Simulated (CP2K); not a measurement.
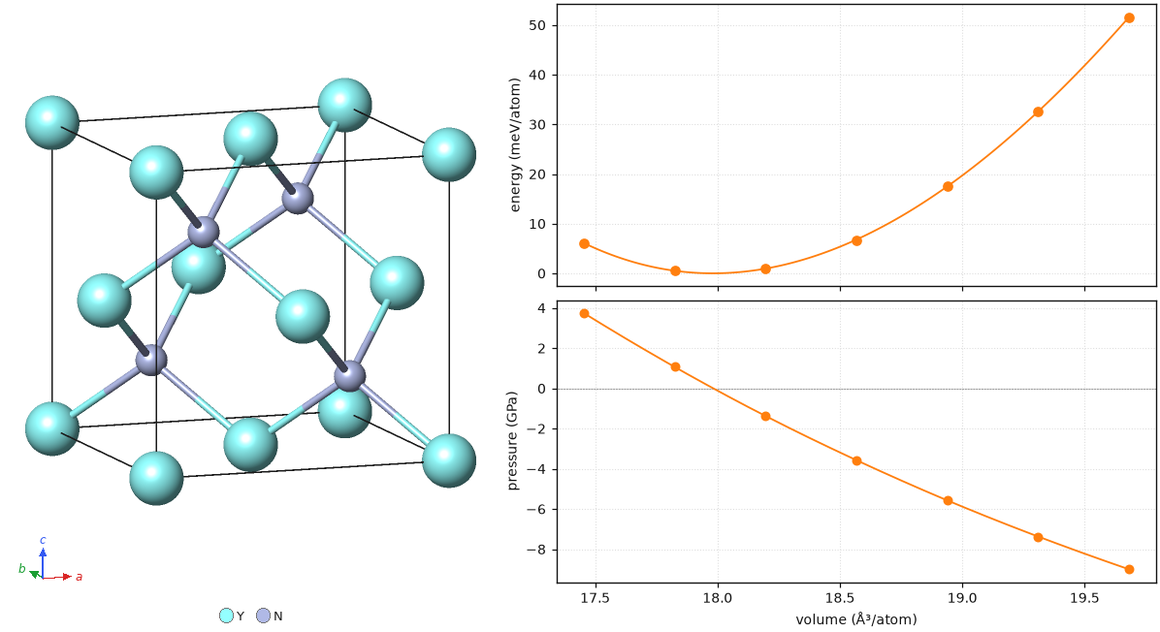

The figure shows the energy and pressure against volume for YN, space group F-43m (No. 216). The conventional cell is drawn beside the plot.

Structure:
```xyz
2
Lattice="3.7448 0.0000 0.0000 1.8724 3.2431 0.0000 1.8724 1.0810 3.0576" Properties=species:S:1:pos:R:3 pbc="T T T"
Y     0.0000    0.0000    0.0000
N     1.8724    1.0810    0.7644
```

Method: DFT in Gaussian orbitals with a plane-wave density, no spin polarisation; energies at scaled volumes of the given cell, shape and fractions fixed, counted from the fit's minimum, third-order Birch-Murnaghan fit (CP2K 2026.2). Level: PBEsol.

| setting | value |
| --- | --- |
| k mesh | 9×9×9 |
| occupations | Fermi–Dirac |
| smearing width | 0.1 eV |
| potentials | GTH PBE with UZH TZVP basis |
| density cutoff | 6123 eV |
| program settings | ngrids 5, basis sets Y TZVP-MOLOPT-PBE-GTH-q11, basis sets N TZVP-MOLOPT-PBE-GTH-q5, cutoff ry 450 Ry, rel cutoff ry 60 Ry |

Q: Give the fitted equation-of-state parameters.

A: A third-order Birch–Murnaghan fit gives V0 = 17.98 Å³/atom, B0 = 120 GPa and B′ = 4.2.

Q: Read off the course of the pressure.

A: It falls from 3.75 GPa at volume 17.45 Å³/atom to −9.00 GPa at 19.68 Å³/atom, and changes sign near 17.99 Å³/atom.

Time and hardware: the PBEsol equation of state behind this (2 atoms in its input) took 13 min on one thread of Intel Xeon Platinum 8375C (Ice Lake). The host was shared, so the time is rough.
